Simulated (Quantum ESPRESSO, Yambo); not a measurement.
Two runs on PbO (P4/nmm).

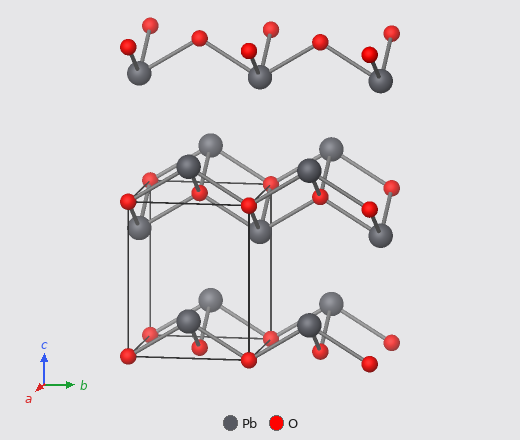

The structure (lead dark grey, oxygen red). 1×2×2 cells are drawn. Some periodic images of atoms are drawn too.

The database entry behind the starting cell differs from later determinations by our own check (c about 1 % long), so it need not match the best structure at ambient conditions.

```cif
data_structure
_symmetry_space_group_name_H-M 'P 1'
_symmetry_Int_Tables_number 1
_cell_length_a 3.9600
_cell_length_b 3.9600
_cell_length_c 5.0700
_cell_angle_alpha 90.000
_cell_angle_beta 90.000
_cell_angle_gamma 90.000
_cell_volume 79.51
loop_
_atom_site_label
_atom_site_type_symbol
_atom_site_fract_x
_atom_site_fract_y
_atom_site_fract_z
_atom_site_occupancy
Pb1 Pb 0.00000 0.50000 0.23851 1
Pb2 Pb 0.50000 0.00000 0.76149 1
O3 O 0.00000 0.00000 0.00000 1
O4 O 0.50000 0.50000 0.00000 1
```

The cell and positions come from the Crystallography Open Database and are kept as given unless a step says otherwise. Spin-orbit coupling is left out unless a run names it.

The first (Yambo, G0W0 on PBE, norm-conserving files, 4×4×2 mesh, 145 bands, screening to 149.7 eV, Godby-Needs plasmon pole) moved the gap on the mesh from 1.14 eV to 1.21 eV.

Question: What gap does the second give (Yambo, evGW0 on PBE, norm-conserving files, 4×4×2 mesh, 145 bands, screening to 149.7 eV, Godby-Needs plasmon pole, carried to self-consistency)?

1.26 eV, that is +0.04 eV from the first. Updating the levels in G widens the gap a little.

The 4×4×2 mesh is coarse for this cell, which bears on the long-range parts of exchange and screening.

Where an edge is built on 6p states of lead, bismuth or thallium, scalar-relativistic gaps usually stand too wide, by a few tenths to over one eV.

Measured cost of this study's runs, whether or not they are used above (PBE, PbO, 4 atoms, cutoff 76 Ry), all on 8 MPI ranks of Intel Xeon 6975P-C (Granite Rapids), shared host:

| program | run | k-mesh | bands | wall time |
| --- | --- | --- | --- | --- |
| Quantum ESPRESSO's pw.x | SCF | 6×6×4 | – | 9.2 s |
| Quantum ESPRESSO's pw.x | states at fixed density | 4×4×2 | 145 | 7.6 s |

Each time is that of one step. Some steps read the files of earlier runs, which need not all be listed here.

[Paths, hosts, dates, memory and timing lines, banners, echoed tables and standing remarks are left out of the program output.]

[Logs are printed without paths, hosts, clocks, repeated set-up lines and the standing remarks that a program may print on its own settings, such as how far it seeks lower states.]

[Runs of the session that timed out or met a known fault of the program may be left out.]

[Hosts, paths, dates, database ids (printed as entryN), source tags and the programs' standing remarks are cut or masked in the printed files.]

[This study's Quantum ESPRESSO runs used version 7.5.]
